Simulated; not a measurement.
# GeNH (triplet): wB97M-V, B2PLYP over vertical spin and charge gaps, def2-QZVPP

How well do these functionals follow the top wave-function level for GeNH (triplet) over vertical spin and charge gaps?

The runs use an electronic-structure code, Gaussian basis; def2-QZVPP, all electrons in the functionals, frozen cores in the correlation of double hybrids and RPA.

Plan: wB97M-V, B2PLYP, at charge 0, triplet; charge 0, singlet; charge 0, quintet; charge 1, doublet; charge 1, quartet.

10 further runs of the same task are left out: 10 set aside as unsound or not needed.

### 1 The system

The geometry is a PBE0/def2-TZVP stationary point (not a proven minimum). No spin-orbit coupling is included. The filled d shell of Ge may be among the frozen orbitals whatever the setting's name suggests; the logs give the count.

3 atoms, charge 0, spin multiplicity 3.

Atoms are counted from 1 here; the program's logs count them from 0.

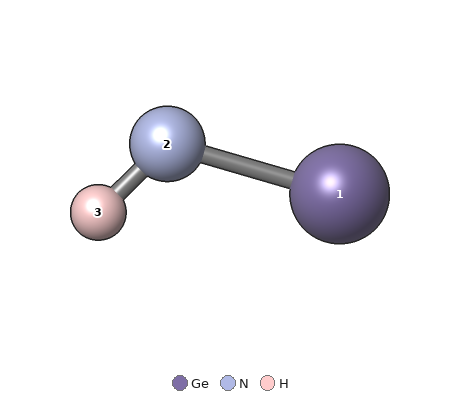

The structure; germanium purple, nitrogen light blue, hydrogen pink; atoms are numbered from 1 in the order of the file.

No dispersion term is added; wB97M-V holds VV10 nonlocal correlation.

The geometry shown and the zero of energy belong to the point charge 0, triplet. The yardstick, RCCSD(T), and other wave-function levels (R restricted, U unrestricted, valence and pair active spaces) come from earlier runs.

### 2 wB97M-V, charge 0, triplet

in.yaml

```yaml
crystal:
  periodic: [false, false, false]
  atoms:
    - {symbol: Ge, position_ang: [0.000000, 0.014250, 0.329308]}
    - {symbol: N, position_ang: [0.000000, -0.126443, -1.555498]}
    - {symbol: H, position_ang: [0.000000, 0.730143, -2.116709]}
basis:
  gaussian: {orbitals: "def2-QZVPP.json"}
magnetization: {spin_polarized: true, initial_magnetization: 2}
hamiltonian: {xc: {name: wB97M-V}}
output: {orbitals: {seedname: orbitals}}
```

The run is started by

```sh
> dft run in.yaml --threads 2 --pin off --events-out ev --progress --plain --max-ram 24576MiB --backend cuda --devices 0, --max-vram 18GiB
```

The program printed:

```text
Functional definition: wB97M-V
  name "wB97M-V"
  cite "Mardirossian & Head-Gordon, J. Chem. Phys. 144, 214110 (2016) doi:10.1063/1.4952647"
  cite "Becke, J. Chem. Phys. 107, 8554 (1997) doi:10.1063/1.475007"
  cite "Vydrov & Van Voorhis, J. Chem. Phys. 133, 244103 (2010) doi:10.1063/1.3521275"
  # Of w^i u^j: cxij and so on, Table III.
  parameter omega = 0.3/bohr
  parameter cx = 0.15
  parameter cx01 = 1.007
  parameter cx10 = 0.259
  parameter css00 = 0.443
  parameter css04 = -1.437
  parameter css10 = -4.535
  parameter css20 = -3.390
  parameter css43 = 4.278
  parameter cos00 = 1.000
  parameter cos10 = 1.358
  parameter cos20 = 2.924
  parameter cos21 = -8.812
  parameter cos60 = -1.390
  parameter cos61 = 9.142
  parameter b = 6.0
  parameter c = 0.01
  gx(w, u) = 1 - cx + cx01*u + cx10*w
  gss(w, u) = css00 + css04*u^4 + css10*w + css20*w^2 + css43*w^4*u^3
  gos(w, u) = cos00 + cos10*w + (cos20 + cos21*u)*w^2 + (cos60 + cos61*u)*w^6
  exchange = spin_sum(e_x_unif_sr(omega)*gx(b97_w, b97_u_x)) + cx*exact_x_sr(omega) + exact_x_lr(omega)
  correlation = spin_sum(e_c_pw_mod_same_spin*gss(b97_w, b97_u_same))
      + integral(e_c_pw_mod_opposite_spin*gos(b97_w_opposite, b97_u_opposite)) + vv10(b, c)
773 factors; their error is unknown
146 factors; integrals over basis functions are off by at most 5.0e-5 eV
mean field evaluation 1: about -58012.6241 eV, gradient 3.7e1 eV
mean field evaluation 2: about -57997.6861 eV, gradient 6.6e1 eV
mean field evaluation 4: about -58018.9553 eV, gradient 2.0e0 eV
mean field evaluation 8: about -58019.0648 eV, gradient 1.8e-1 eV
mean field evaluation 16: about -58019.1492 eV, gradient 2.3e-3 eV
mean field evaluation 32: about -58019.2826 eV, gradient 8.3e-4 eV
mean field -58019.28257712 eV, -2132.1693078268 hartree, gradient 2.3e-6 eV, S^2 2.008801; 6 other end points of the search recorded, 0 dependent functions left out
reference -58019.28261247 eV, -2132.1693091259 hartree; 21, 19 occupied and 155, 157 virtual orbitals, 773 factors
Total energy: -58019.28261247 eV, -2132.1693091259 hartree
```

Run time: 20 s. Hardware: 1 × H100 (card shared with other runs) with 2 threads of AMD EPYC 7R13, shared host; peak host memory 0.88 GiB.

From the report: ⟨S²⟩ of the determinant 2.009 (pure triplet: 2.00).

### 3 wB97M-V, charge 0, singlet

in.yaml, as its differences from that of step 2:

```diff
@@ -8,3 +8,3 @@
   gaussian: {orbitals: "def2-QZVPP.json"}
-magnetization: {spin_polarized: true, initial_magnetization: 2}
+magnetization: {spin_polarized: true, initial_magnetization: 0}
 hamiltonian: {xc: {name: wB97M-V}}
```

Launched as before.

The program printed:

```text
Functional definition: wB97M-V
  name "wB97M-V"
  cite "Mardirossian & Head-Gordon, J. Chem. Phys. 144, 214110 (2016) doi:10.1063/1.4952647"
  cite "Becke, J. Chem. Phys. 107, 8554 (1997) doi:10.1063/1.475007"
  cite "Vydrov & Van Voorhis, J. Chem. Phys. 133, 244103 (2010) doi:10.1063/1.3521275"
  # Of w^i u^j: cxij and so on, Table III.
  parameter omega = 0.3/bohr
  parameter cx = 0.15
  parameter cx01 = 1.007
  parameter cx10 = 0.259
  parameter css00 = 0.443
  parameter css04 = -1.437
  parameter css10 = -4.535
  parameter css20 = -3.390
  parameter css43 = 4.278
  parameter cos00 = 1.000
  parameter cos10 = 1.358
  parameter cos20 = 2.924
  parameter cos21 = -8.812
  parameter cos60 = -1.390
  parameter cos61 = 9.142
  parameter b = 6.0
  parameter c = 0.01
  gx(w, u) = 1 - cx + cx01*u + cx10*w
  gss(w, u) = css00 + css04*u^4 + css10*w + css20*w^2 + css43*w^4*u^3
  gos(w, u) = cos00 + cos10*w + (cos20 + cos21*u)*w^2 + (cos60 + cos61*u)*w^6
  exchange = spin_sum(e_x_unif_sr(omega)*gx(b97_w, b97_u_x)) + cx*exact_x_sr(omega) + exact_x_lr(omega)
  correlation = spin_sum(e_c_pw_mod_same_spin*gss(b97_w, b97_u_same))
      + integral(e_c_pw_mod_opposite_spin*gos(b97_w_opposite, b97_u_opposite)) + vv10(b, c)
773 factors; their error is unknown
146 factors; integrals over basis functions are off by at most 5.0e-5 eV
mean field evaluation 1: about -58009.5708 eV, gradient 5.0e1 eV
mean field evaluation 2: about -57946.2300 eV, gradient 1.1e2 eV
mean field evaluation 4: about -58021.0103 eV, gradient 3.0e0 eV
mean field evaluation 8: about -58021.0571 eV, gradient 1.3e-1 eV
mean field evaluation 16: about -58021.1408 eV, gradient 8.0e-4 eV
mean field -58021.14076211 eV, -2132.2375948658 hartree, gradient 1.3e-5 eV, S^2 0.000000; 1 other end points of the search recorded, 0 dependent functions left out
reference -58021.14079896 eV, -2132.2375962201 hartree; 20, 20 occupied and 156, 156 virtual orbitals, 773 factors
Total energy: -58021.14079896 eV, -2132.2375962201 hartree
```

It took 5 s on 1 × H100 (card shared with other runs) with 2 threads of AMD EPYC 7R13, shared host; peak host memory 0.89 GiB.

From the report: ⟨S²⟩ of the determinant 0.000 (pure singlet: 0.00).

From charge 0, triplet: -42.9 kcal/mol.

### 4 wB97M-V, charge 0, quintet

in.yaml, as its differences from that of step 3:

```diff
@@ -8,3 +8,3 @@
   gaussian: {orbitals: "def2-QZVPP.json"}
-magnetization: {spin_polarized: true, initial_magnetization: 0}
+magnetization: {spin_polarized: true, initial_magnetization: 4}
 hamiltonian: {xc: {name: wB97M-V}}
```

The command is unchanged.

The program printed:

```text
Functional definition: wB97M-V
  name "wB97M-V"
  cite "Mardirossian & Head-Gordon, J. Chem. Phys. 144, 214110 (2016) doi:10.1063/1.4952647"
  cite "Becke, J. Chem. Phys. 107, 8554 (1997) doi:10.1063/1.475007"
  cite "Vydrov & Van Voorhis, J. Chem. Phys. 133, 244103 (2010) doi:10.1063/1.3521275"
  # Of w^i u^j: cxij and so on, Table III.
  parameter omega = 0.3/bohr
  parameter cx = 0.15
  parameter cx01 = 1.007
  parameter cx10 = 0.259
  parameter css00 = 0.443
  parameter css04 = -1.437
  parameter css10 = -4.535
  parameter css20 = -3.390
  parameter css43 = 4.278
  parameter cos00 = 1.000
  parameter cos10 = 1.358
  parameter cos20 = 2.924
  parameter cos21 = -8.812
  parameter cos60 = -1.390
  parameter cos61 = 9.142
  parameter b = 6.0
  parameter c = 0.01
  gx(w, u) = 1 - cx + cx01*u + cx10*w
  gss(w, u) = css00 + css04*u^4 + css10*w + css20*w^2 + css43*w^4*u^3
  gos(w, u) = cos00 + cos10*w + (cos20 + cos21*u)*w^2 + (cos60 + cos61*u)*w^6
  exchange = spin_sum(e_x_unif_sr(omega)*gx(b97_w, b97_u_x)) + cx*exact_x_sr(omega) + exact_x_lr(omega)
  correlation = spin_sum(e_c_pw_mod_same_spin*gss(b97_w, b97_u_same))
      + integral(e_c_pw_mod_opposite_spin*gos(b97_w_opposite, b97_u_opposite)) + vv10(b, c)
773 factors; their error is unknown
146 factors; integrals over basis functions are off by at most 5.0e-5 eV
mean field evaluation 1: about -58015.5191 eV, gradient 1.5e1 eV
mean field evaluation 2: about -58015.7937 eV, gradient 1.3e1 eV
mean field evaluation 4: about -58016.3435 eV, gradient 9.0e-1 eV
mean field evaluation 8: about -58016.3484 eV, gradient 7.7e-2 eV
mean field evaluation 16: about -58016.4311 eV, gradient 2.2e-3 eV
mean field -58016.43112447 eV, -2132.0645188747 hartree, gradient 3.8e-5 eV, S^2 6.010975; 0 other end points of the search recorded, 0 dependent functions left out
reference -58016.43115836 eV, -2132.0645201202 hartree; 22, 18 occupied and 154, 158 virtual orbitals, 773 factors
Total energy: -58016.43115836 eV, -2132.0645201202 hartree
```

It took 8 s on 1 × H100 (card shared with other runs) with 2 threads of AMD EPYC 7R13, shared host; peak host memory 0.86 GiB.

From the report: ⟨S²⟩ of the determinant 6.011 (pure quintet: 6.00).

From charge 0, triplet: +65.8 kcal/mol.

### 5 wB97M-V, charge 1, doublet

in.yaml, as its differences from that of step 4:

```diff
@@ -8,3 +8,4 @@
   gaussian: {orbitals: "def2-QZVPP.json"}
-magnetization: {spin_polarized: true, initial_magnetization: 4}
+total_charge: 1
+magnetization: {spin_polarized: true, initial_magnetization: 1}
 hamiltonian: {xc: {name: wB97M-V}}
```

Same command.

The program printed:

```text
Functional definition: wB97M-V
  name "wB97M-V"
  cite "Mardirossian & Head-Gordon, J. Chem. Phys. 144, 214110 (2016) doi:10.1063/1.4952647"
  cite "Becke, J. Chem. Phys. 107, 8554 (1997) doi:10.1063/1.475007"
  cite "Vydrov & Van Voorhis, J. Chem. Phys. 133, 244103 (2010) doi:10.1063/1.3521275"
  # Of w^i u^j: cxij and so on, Table III.
  parameter omega = 0.3/bohr
  parameter cx = 0.15
  parameter cx01 = 1.007
  parameter cx10 = 0.259
  parameter css00 = 0.443
  parameter css04 = -1.437
  parameter css10 = -4.535
  parameter css20 = -3.390
  parameter css43 = 4.278
  parameter cos00 = 1.000
  parameter cos10 = 1.358
  parameter cos20 = 2.924
  parameter cos21 = -8.812
  parameter cos60 = -1.390
  parameter cos61 = 9.142
  parameter b = 6.0
  parameter c = 0.01
  gx(w, u) = 1 - cx + cx01*u + cx10*w
  gss(w, u) = css00 + css04*u^4 + css10*w + css20*w^2 + css43*w^4*u^3
  gos(w, u) = cos00 + cos10*w + (cos20 + cos21*u)*w^2 + (cos60 + cos61*u)*w^6
  exchange = spin_sum(e_x_unif_sr(omega)*gx(b97_w, b97_u_x)) + cx*exact_x_sr(omega) + exact_x_lr(omega)
  correlation = spin_sum(e_c_pw_mod_same_spin*gss(b97_w, b97_u_same))
      + integral(e_c_pw_mod_opposite_spin*gos(b97_w_opposite, b97_u_opposite)) + vv10(b, c)
773 factors; their error is unknown
146 factors; integrals over basis functions are off by at most 5.0e-5 eV
mean field evaluation 1: about -57984.6805 eV, gradient 7.6e1 eV
mean field evaluation 2: about -57866.9017 eV, gradient 1.3e2 eV
mean field evaluation 4: about -58010.9232 eV, gradient 1.1e1 eV
mean field evaluation 8: about -58011.8973 eV, gradient 6.6e-1 eV
mean field evaluation 16: about -58011.9958 eV, gradient 1.7e-2 eV
mean field evaluation 32: about -58012.1499 eV, gradient 1.6e0 eV
mean field -58012.30809920 eV, -2131.9130004907 hartree, gradient 7.3e-6 eV, S^2 0.757274; 2 other end points of the search recorded, 0 dependent functions left out
reference -58012.30813852 eV, -2131.9130019359 hartree; 20, 19 occupied and 156, 157 virtual orbitals, 773 factors
Total energy: -58012.30813852 eV, -2131.9130019359 hartree
```

Run time: 12 s. Hardware: 1 × H100 (card shared with other runs) with 2 threads of AMD EPYC 7R13, shared host; peak host memory 0.88 GiB.

From the report: ⟨S²⟩ of the determinant 0.757 (pure doublet: 0.75).

From charge 0, triplet: +160.8 kcal/mol.

### 6 wB97M-V, charge 1, quartet

in.yaml, as its differences from that of step 5:

```diff
@@ -9,3 +9,3 @@
 total_charge: 1
-magnetization: {spin_polarized: true, initial_magnetization: 1}
+magnetization: {spin_polarized: true, initial_magnetization: 3}
 hamiltonian: {xc: {name: wB97M-V}}
```

The command is unchanged.

The program printed:

```text
Functional definition: wB97M-V
  name "wB97M-V"
  cite "Mardirossian & Head-Gordon, J. Chem. Phys. 144, 214110 (2016) doi:10.1063/1.4952647"
  cite "Becke, J. Chem. Phys. 107, 8554 (1997) doi:10.1063/1.475007"
  cite "Vydrov & Van Voorhis, J. Chem. Phys. 133, 244103 (2010) doi:10.1063/1.3521275"
  # Of w^i u^j: cxij and so on, Table III.
  parameter omega = 0.3/bohr
  parameter cx = 0.15
  parameter cx01 = 1.007
  parameter cx10 = 0.259
  parameter css00 = 0.443
  parameter css04 = -1.437
  parameter css10 = -4.535
  parameter css20 = -3.390
  parameter css43 = 4.278
  parameter cos00 = 1.000
  parameter cos10 = 1.358
  parameter cos20 = 2.924
  parameter cos21 = -8.812
  parameter cos60 = -1.390
  parameter cos61 = 9.142
  parameter b = 6.0
  parameter c = 0.01
  gx(w, u) = 1 - cx + cx01*u + cx10*w
  gss(w, u) = css00 + css04*u^4 + css10*w + css20*w^2 + css43*w^4*u^3
  gos(w, u) = cos00 + cos10*w + (cos20 + cos21*u)*w^2 + (cos60 + cos61*u)*w^6
  exchange = spin_sum(e_x_unif_sr(omega)*gx(b97_w, b97_u_x)) + cx*exact_x_sr(omega) + exact_x_lr(omega)
  correlation = spin_sum(e_c_pw_mod_same_spin*gss(b97_w, b97_u_same))
      + integral(e_c_pw_mod_opposite_spin*gos(b97_w_opposite, b97_u_opposite)) + vv10(b, c)
773 factors; their error is unknown
146 factors; integrals over basis functions are off by at most 5.0e-5 eV
mean field evaluation 1: about -57999.2879 eV, gradient 4.7e1 eV
mean field evaluation 2: about -57987.2572 eV, gradient 6.7e1 eV
mean field evaluation 4: about -58009.2870 eV, gradient 4.6e0 eV
mean field evaluation 8: about -58009.4592 eV, gradient 3.1e-1 eV
mean field evaluation 16: about -58009.5464 eV, gradient 2.9e-3 eV
mean field evaluation 32: about -58009.5344 eV, gradient 1.2e0 eV
mean field -58009.54643315 eV, -2131.8115111355 hartree, gradient 6.9e-6 eV, S^2 3.759204; 1 other end points of the search recorded, 0 dependent functions left out
reference -58009.54647050 eV, -2131.8115125079 hartree; 21, 18 occupied and 155, 158 virtual orbitals, 773 factors
Total energy: -58009.54647050 eV, -2131.8115125079 hartree
```

It took 4.3 s on 1 × H100 (card shared with other runs) with 2 threads of AMD EPYC 7R13, shared host; peak host memory 0.89 GiB.

From the report: ⟨S²⟩ of the determinant 3.759 (pure quartet: 3.75).

From charge 0, triplet: +224.5 kcal/mol.

(Continued in part 2 of 2.)
